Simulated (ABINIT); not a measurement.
# The band structure of KZnF₃

KZnF₃ (space group Pm3̄m, No. 221); a = 4.050 Å. These bands were calculated in ABINIT with the LDA functional (a plane-wave cutoff of 980 eV). Dots are the computed points. Zero is the top of the valence band.

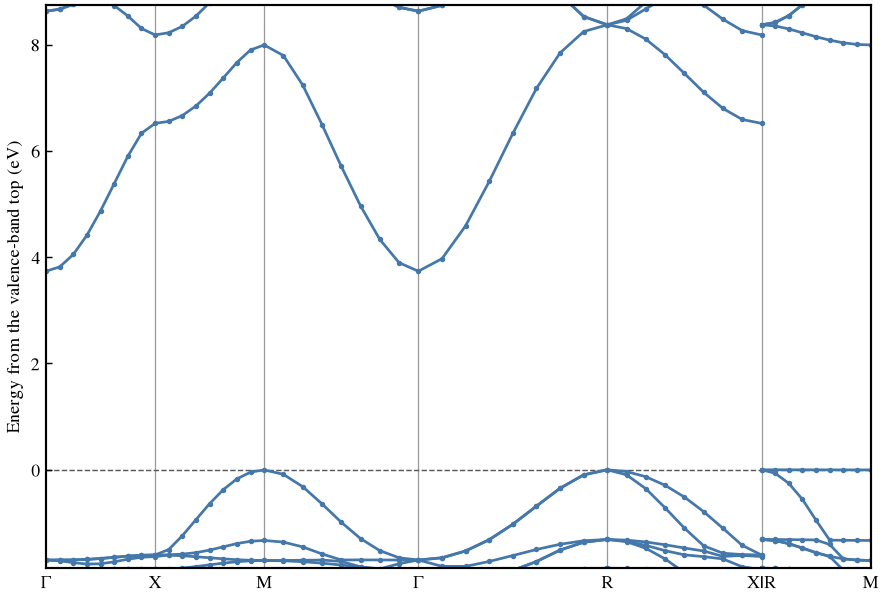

**Where on the path does the valence band peak?** At R. Another maximum, at M, lies only 2 meV lower.

**Where does the lowest empty state lie?** At Γ.

**Is the gap on this path direct, and how large is it?** Indirect, 3.74 eV; the smallest vertical gap is 5.43 eV.

Gaps from LDA tend to fall short of measured ones, often by a third or more.

Measured cost of this study's runs, whether or not they are used above (ABINIT, LDA, KZnF3, 5 atoms, cutoff 36 Ha), all on 4 MPI ranks of Arm Neoverse V2, shared host:

| run | k-mesh | wall time |
| --- | --- | --- |
| SCF | 6×6×6 | 35 s |
| bands | – | 45 s |

Each time is that of one step. Some steps read the files of earlier runs, which need not all be listed here.
